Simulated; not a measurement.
## Single-point calculation of Ti₁₂CO (part 1 of 2)

Ti₁₂CO (slab, 14 atoms in the cell), computed with DFT PBE+D3(BJ), scalar-relativistic, plane waves, PAW, PAW set soft_1, no spin polarisation.

The structure derives from an entry of the Crystallography Open Database. Figures and captions count atoms from 1; the log counts them from 0 in places.

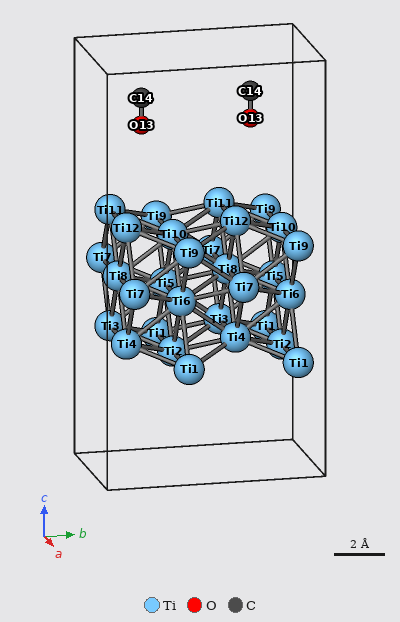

The structure (ball-and-stick view of the 1 × 2 repeat of the cell, with the vacuum cut short, seen slightly off an axis; atoms are numbered from 1 in the order of the input). An atom can appear more than once, as a periodic image. Near neighbours in the periodic cell (some may lie outside the picture): Ti has 8 Ti at 2.82 to 2.89 Å; Ti has 10 Ti at 2.79 to 2.89 Å; Ti has 12 Ti at 2.79 to 2.89 Å; O has 1 C at 1.15 Å; C has 1 O at 1.15 Å.

Results in brief

| quantity | value |
| --- | --- |
| outcome | converged |
| electrons treated | 154 |
| free energy | −30811.1816 eV |
| work function, top face | 3.99 eV |
| work function, bottom face | 3.79 eV |
| Fermi energy | 2.073 eV |
| gap on the k-point mesh | none (metallic) |
| work function (upper face) | 3.99 eV |
| largest force (length of the vector) | 1.524 eV/Å |
| hardware | 4 threads of Arm Neoverse N1, 98 GiB of memory available, shared host |
| wall time | 2.5 min (CPU time 9.4 min) |
| peak memory | 1.8 GiB |

Notes

Notes on the run: the exchange-correlation potential is rough where the density is thin.

The input
```yaml
crystal:
  lattice:
    - [5.7723543929, 0.0, 0.0]
    - [0.0, 4.5739693188, 0.0]
    - [0.0, 0.0, 24.6019455519]
  atoms:
    - { symbol: Ti, position: [0.0, 0.75, 0.1625887673] }
    - { symbol: Ti, position: [0.5, 0.75, 0.1625887673] }
    - { symbol: Ti, position: [0.25, 0.25, 0.1964546902] }
    - { symbol: Ti, position: [0.75, 0.25, 0.1964546902] }
    - { symbol: Ti, position: [0.25, 0.75, 0.264186536] }
    - { symbol: Ti, position: [0.75, 0.75, 0.264186536] }
    - { symbol: Ti, position: [0.0, 0.25, 0.2979683293] }
    - { symbol: Ti, position: [0.5, 0.25, 0.2979683293] }
    - { symbol: Ti, position: [0.0, 0.75, 0.3632360283] }
    - { symbol: Ti, position: [0.5, 0.75, 0.3632360283] }
    - { symbol: Ti, position: [0.25, 0.25, 0.3963892015] }
    - { symbol: Ti, position: [0.75, 0.25, 0.3963892015] }
    - { symbol: O, position: [0.375, 0.5, 0.5467838112] }
    - { symbol: C, position: [0.375, 0.5, 0.5935280818] }
basis:
  ecutwfc: 420
kpoints:
  mp_grid: { grid: [5, 6, 1] }
hamiltonian:
  xc: pbe
  pseudopotentials: { kind: paw, paw: { folder: soft_1 } }
  dispersion: d3bj
scf:
  occupations: { method: gaussian, width: 0.1 }
output:
  forces: true
  eigenvalues: true
  write_density: true
  write_potential: true
  elf: true
  volumetric_format: npy
efield:
  axis: 3
  dipole_correction: true
  ramp_width: 0.04
```

Launch command:
```bash
dft run input.yaml --threads 4 --pin off --max-ram 12288MiB --backend cpu --events-out ev --progress --plain --runs-dir out
```

What the program printed
```
Engine: dft, aarch64-unknown-linux-gnu
Pseudopotentials: kind: paw
Pseudopotential: Ti, paw, valence charge 12, recommended cutoff 420 eV (normal), [file]
Pseudopotential: O, paw, valence charge 6, recommended cutoff 420 eV (normal), [file]
Pseudopotential: C, paw, valence charge 4, recommended cutoff 420 eV (normal), [file]
Functional definition: PBE
  parameter kappa = 0.804
  parameter beta = 0.06672455060314922
  exchange = pbe_x(kappa = kappa, mu = beta*pi^2/3)
  correlation = pbe_c(beta = beta)
Crystal: 14 atoms, lattice volume = 649.555 Å³
Basis set: ecut = 420 eV, 12687 PW (Γ), exchange–correlation on 80×64×360 points (8 copies of the dense FFT grid, shifted against one another)
Bands: 93, of which v1, the nominal top of the filled ones, is band 77 counted from 1 (76 counted from 0)
Symmetry: 1 space group operations
Space group: P1 (ITA 1), of the structure as read, at distance tolerance 8.7e-5 Å
k-points: 16 of 30 (time reversal used)
Non-local potential: Ti, projectors of the file, l = 0: 3, l = 1: 2, l = 2: 3, l = 3: 1
Non-local potential: O, projectors of the file, l = 0: 2, l = 1: 2, l = 2: 1
Non-local potential: C, projectors of the file, l = 0: 2, l = 1: 2, l = 2: 1
PAW form: soft (Blöchl's): semilocal exchange-correlation on the pseudo side does not see the compensation charge
PAW one-centre angular grid: Ti, 590 points (default); XC on 64 Gauss nodes
PAW one-centre angular grid: O, 110 points (default); XC on 64 Gauss nodes
PAW one-centre angular grid: C, 110 points (default); XC on 64 Gauss nodes
Initial wavefunctions: pseudopotential atomic-orbital guess
Functional: x = pbe(κ = 0.804, μ = 0.2195149727645171), c = pbe(β = 0.06672455060314922)
SCF iter   1: F=—  HF=-30823.628628 eV  |F-HF|=—  |Δ(HF+E_count)|=         —  Δρ=5.48e-2  dr2=1.54e2  ethr=3.10e-3  p=-0.000 e·Å  D=-2.13e-7 V/Å  ΔV_dip=0.00 eV  dr2_dipole=3.27e-1  V_vac-E_F(+/−)=8.19/8.19 eV  ⟨swp⟩=9.6  Hψ=7281  notcnv=0
efield: sawtooth ramp at fractional position 0.8581 (placed from the atoms, in the widest stretch of the axis that holds none; the zero of the levels goes with the place), width 0.0400; the density the first Hamiltonian is built on has a dipole p = -0.000 e·Å; the dipole correction subtracts the counter field D = -2.13e-7 V/Å, which shifts the + side's vacuum level by +0.00 eV against the − side's; the planar-averaged density in the ramp window peaks in size at 8.8e-7 e/Å³
preconditioner: auto → LDOS  [metal: Δε(μ)=0.039 eV  Ē_g=3.179 eV  σ=0.100 eV  W_gap=0.21  n_scr=108 (ndim 8)  ℏωp=10.9 eV  f_vac=0.544  D(μ)=15.91/eV (n_scr^D=108)  β→1.0]
SCF iter   2: F=—  HF=-30833.223268 eV  |F-HF|=—  |Δ(HF+E_count)|=    9.59e0  Δρ=8.13e-2  dr2=8.78e2  ethr=3.10e-3  p=0.145 e·Å  D=4.03e-2 V/Å  ΔV_dip=-0.99 eV  dr2_dipole=2.34e2  V_vac-E_F(+/−)=-0.45/0.54 eV  ⟨swp⟩=15.5  Hψ=14170  notcnv=0  defer=47  recentre
SCF iter   3: F=—  HF=-30814.877775 eV  |F-HF|=—  |Δ(HF+E_count)|=    1.83e1  Δρ=3.11e-2  dr2=5.14e1  ethr=3.10e-3  p=0.025 e·Å  D=6.97e-3 V/Å  ΔV_dip=-0.17 eV  dr2_dipole=4.79e-2  V_vac-E_F(+/−)=6.56/6.73 eV  ⟨swp⟩=11.1  Hψ=7192  notcnv=0  defer=77
SCF iter   4: F=—  HF=-30819.186748 eV  |F-HF|=—  |Δ(HF+E_count)|=    4.31e0  Δρ=4.82e-2  dr2=1.14e2  ethr=3.10e-3  p=-1.321 e·Å  D=-3.68e-1 V/Å  ΔV_dip=9.06 eV  dr2_dipole=7.82e1  V_vac-E_F(+/−)=13.09/4.05 eV  ⟨swp⟩=9.4  Hψ=4568  notcnv=0  defer=65  recentre
SCF iter   5: F=—  HF=-30812.072405 eV  |F-HF|=—  |Δ(HF+E_count)|=    7.11e0  Δρ=1.64e-2  dr2=5.27e0  ethr=3.10e-3  p=-0.681 e·Å  D=-1.90e-1 V/Å  ΔV_dip=4.67 eV  dr2_dipole=3.99e-1  V_vac-E_F(+/−)=9.54/4.90 eV  ⟨swp⟩=5.4  Hψ=3470  notcnv=0  defer=46
SCF iter   6: F=—  HF=-30811.715717 eV  |F-HF|=—  |Δ(HF+E_count)|=   3.57e-1  Δρ=7.83e-3  dr2=1.95e0  ethr=3.10e-3  p=-0.758 e·Å  D=-2.11e-1 V/Å  ΔV_dip=5.20 eV  dr2_dipole=7.66e-1  V_vac-E_F(+/−)=9.70/4.53 eV  ⟨swp⟩=2.0  Hψ=2176  notcnv=0  defer=43
SCF iter   7: F=—  HF=-30811.539417 eV  |F-HF|=—  |Δ(HF+E_count)|=   1.76e-1  Δρ=5.04e-3  dr2=7.78e-1  ethr=1.26e-3  p=-0.628 e·Å  D=-1.75e-1 V/Å  ΔV_dip=4.30 eV  dr2_dipole=6.13e-1  V_vac-E_F(+/−)=8.44/4.14 eV  ⟨swp⟩=3.4  Hψ=2528  notcnv=0  defer=43
SCF iter   8: F=—  HF=-30811.421176 eV  |F-HF|=—  |Δ(HF+E_count)|=   1.18e-1  Δρ=4.09e-3  dr2=4.82e-1  ethr=5.05e-4  p=-0.382 e·Å  D=-1.06e-1 V/Å  ΔV_dip=2.62 eV  dr2_dipole=9.03e-2  V_vac-E_F(+/−)=6.57/3.95 eV  ⟨swp⟩=2.2  Hψ=2007  notcnv=0  defer=42
SCF iter   9: F=—  HF=-30811.303191 eV  |F-HF|=—  |Δ(HF+E_count)|=   1.18e-1  Δρ=2.09e-3  dr2=1.93e-1  ethr=3.13e-4  p=-0.334 e·Å  D=-9.29e-2 V/Å  ΔV_dip=2.29 eV  dr2_dipole=1.05e-1  V_vac-E_F(+/−)=6.14/3.86 eV  ⟨swp⟩=2.1  Hψ=1871  notcnv=0  defer=41
SCF iter  10: F=—  HF=-30811.233981 eV  |F-HF|=—  |Δ(HF+E_count)|=   6.92e-2  Δρ=1.78e-3  dr2=1.01e-1  ethr=1.26e-4  p=-0.199 e·Å  D=-5.55e-2 V/Å  ΔV_dip=1.37 eV  dr2_dipole=1.21e-2  V_vac-E_F(+/−)=5.19/3.83 eV  ⟨swp⟩=2.3  Hψ=1915  notcnv=0  defer=41
SCF iter  11: F=—  HF=-30811.183041 eV  |F-HF|=—  |Δ(HF+E_count)|=   5.09e-2  Δρ=7.97e-4  dr2=3.38e-2  ethr=6.54e-5  p=-0.055 e·Å  D=-1.54e-2 V/Å  ΔV_dip=0.38 eV  dr2_dipole=4.01e-3  V_vac-E_F(+/−)=4.21/3.83 eV  ⟨swp⟩=2.4  Hψ=2281  notcnv=0  defer=43
SCF iter  12: F=—  HF=-30811.181237 eV  |F-HF|=—  |Δ(HF+E_count)|=   1.80e-3  Δρ=4.34e-4  dr2=1.17e-2  ethr=2.19e-5  p=-0.019 e·Å  D=-5.41e-3 V/Å  ΔV_dip=0.13 eV  dr2_dipole=5.74e-3  V_vac-E_F(+/−)=3.95/3.82 eV  ⟨swp⟩=2.2  Hψ=2116  notcnv=0  defer=44
SCF iter  13: F=—  HF=-30811.181448 eV  |F-HF|=—  |Δ(HF+E_count)|=   2.11e-4  Δρ=1.64e-4  dr2=3.56e-4  ethr=7.61e-6  p=-0.034 e·Å  D=-9.40e-3 V/Å  ΔV_dip=0.23 eV  dr2_dipole=1.06e-4  V_vac-E_F(+/−)=4.03/3.80 eV  ⟨swp⟩=2.1  Hψ=1859  notcnv=0  defer=44
SCF iter  14: F=—  HF=-30811.181497 eV  |F-HF|=—  |Δ(HF+E_count)|=   4.94e-5  Δρ=9.86e-5  dr2=8.38e-5  ethr=2.31e-7  p=-0.029 e·Å  D=-8.11e-3 V/Å  ΔV_dip=0.20 eV  dr2_dipole=1.18e-5  V_vac-E_F(+/−)=4.00/3.80 eV  ⟨swp⟩=3.8  Hψ=2226  notcnv=0  defer=44
SCF iter  15: F=—  HF=-30811.181632 eV  |F-HF|=—  |Δ(HF+E_count)|=   1.34e-4  Δρ=3.78e-5  dr2=2.79e-5  ethr=5.44e-8  p=-0.029 e·Å  D=-8.08e-3 V/Å  ΔV_dip=0.20 eV  dr2_dipole=6.88e-6  V_vac-E_F(+/−)=3.99/3.79 eV  ⟨swp⟩=3.0  Hψ=1919  notcnv=0  defer=44
SCF iter  16: F=—  HF=-30811.181635 eV  |F-HF|=—  |Δ(HF+E_count)|=   3.26e-6  Δρ=1.59e-5  dr2=2.34e-6  ethr=1.81e-8  p=-0.029 e·Å  D=-8.11e-3 V/Å  ΔV_dip=0.20 eV  dr2_dipole=2.17e-7  V_vac-E_F(+/−)=3.99/3.79 eV  ⟨swp⟩=2.0  Hψ=1859  notcnv=0  defer=44
SCF iter  17: F=—  HF=-30811.181636 eV  |F-HF|=—  |Δ(HF+E_count)|=   1.45e-6  Δρ=5.24e-6  dr2=3.47e-7  ethr=1.52e-9  p=-0.029 e·Å  D=-8.16e-3 V/Å  ΔV_dip=0.20 eV  dr2_dipole=2.46e-8  V_vac-E_F(+/−)=3.99/3.79 eV  ⟨swp⟩=3.3  Hψ=2349  notcnv=0  defer=44
SCF iter  18: F=-30811.181637 eV  HF=-30811.181637 eV  |F-HF|=1.79e-8  |Δ(HF+E_count)|=   3.54e-7  Δρ=2.72e-6  dr2=8.35e-8  ethr=6.49e-11  p=-0.029 e·Å  D=-8.17e-3 V/Å  ΔV_dip=0.20 eV  dr2_dipole=1.20e-8  V_vac-E_F(+/−)=3.99/3.79 eV  ⟨swp⟩=34.0  Hψ=15425  notcnv=0
SCF 1 converged in 18 iterations: F = -30811.181637 eV  dr2 = 8.35e-8
  Residual-converged pass: ⟨swp⟩=1.1  Hψ=1553  notcnv=0  max |occ|·‖R‖ = 7.1e-9 eV (tolerance 1.0e-8 eV)  dr2=8.35e-8  dr2_onsite=2.47e-9  max |Δocc| = 5.0e-11
  greatest PAW one-centre occupation: 0.999 electrons in one spin orbital (limit 2), on the Ti atom at site 4 (counted from 0), in its partial waves of l = 0
```

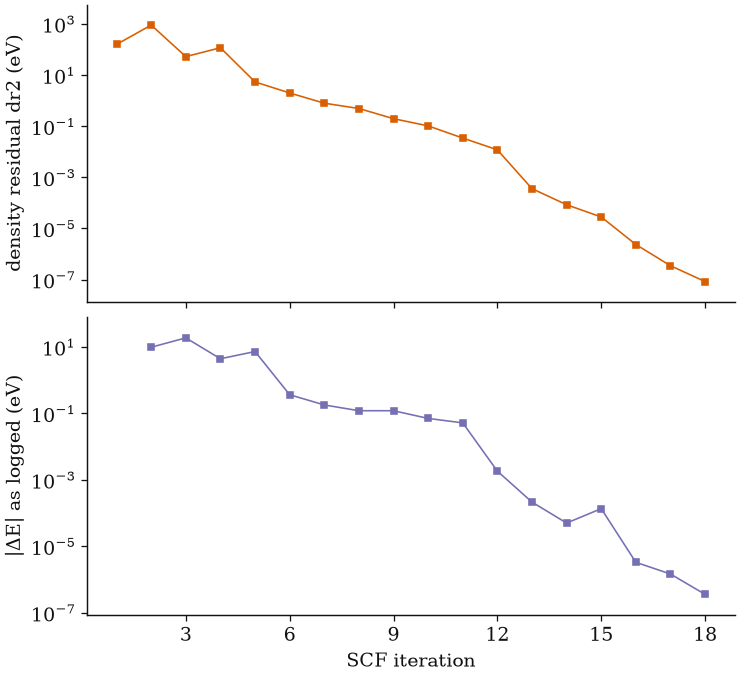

Convergence of the self-consistent field: density residual dr2 and size of the energy change against the SCF iteration. The residual falls unevenly and jumps up by a factor of two or more 2 times on the way down.

```
WARN: The output density's exchange-correlation potential varies sharply where the density is thin. Do not read a vacuum level from v_tot or v_xc, or from such a field of the output density. On a cell that repeats whose density bears no net charge and no dipole along the vacuum's axis use v_es (v_loc + v_h of the components); under efield.dipole_correction with no amplitude use v_es + v_field, which holds any external_charges[].barrier, or the levels of the report's work_function block, which leave it out; under a non-zero efield.amplitude the vacuum is tilted and has no level; on a cell that repeats and bears such a dipole with no correction it is tilted too, and efield.dipole_correction with no amplitude gives each side of its ramp a level where efield: is served; in a cell that repeats whose density bears a net charge (total_charge, or a fill off its count) it is curved and has none; of a slab under crystal.periodic whose density bears no net charge use v_es, which has a level on each side, short of where the two are joined; of another it falls or rises all the way out and has none; of a slab beside external_charges read slab_vacuum_level instead, which it has where they leave it neutral. The grid or the basis barely resolves most such structure, and the values can differ between equally converged runs; as a rule a tighter scf.convergence.dr2_threshold does not remove it. Where the density itself ripples (under the LDA too) a higher basis.ecutwfc lessens it. The files hold the spikes' plane waves up to the density's cutoff. Files: v_tot_of_output_density and the like, and their columns of v_z.tsv (output.write_potential); v_xc_of_output_density and the like, and their columns of v_comp_z.tsv (output.write_potential_components). Measured: with its Gaussian average of σ = 0.25 Å subtracted twice, the exchange-correlation potential is over 0.1 eV at 2783 of the grid points where the equally averaged density (valence and model cores) is under 1e-3 e/Å³, and 1.72 eV at the most among them, at an averaged density of 4.2e-4 e/Å³. The input density's (outcome.potential() and, of a run that writes arrays, v_tot and v_xc) is over 0.1 eV, so measured, at 2789 points of its own thin density, 1.72 eV at the most. See output.write_potential in the manual, Limitations
SCF converged after 18 iterations
Free energy (F): -30811.181637 eV
Harris-Foulkes:  -30811.181637 eV  (|F-HF|=1.79e-8)
Internal energy: -30811.078487 eV  (E = F + TS)
E sigma→0 (E₀):  -30811.130062 eV
Entropy (-TS):   -0.103149 eV (-7.368 meV/atom)
Fermi energy:    2.073213 eV
Dipole field:    D = -0.008091 V/Å  (p = -0.029044 e·Å, saw-weighted, corrected)
Work function:   Φ+ = 3.9905 eV   Φ− = 3.7915 eV
Levels:          The Fermi level and band energies are counted from a zero that moves with the ramp; work functions are not
```
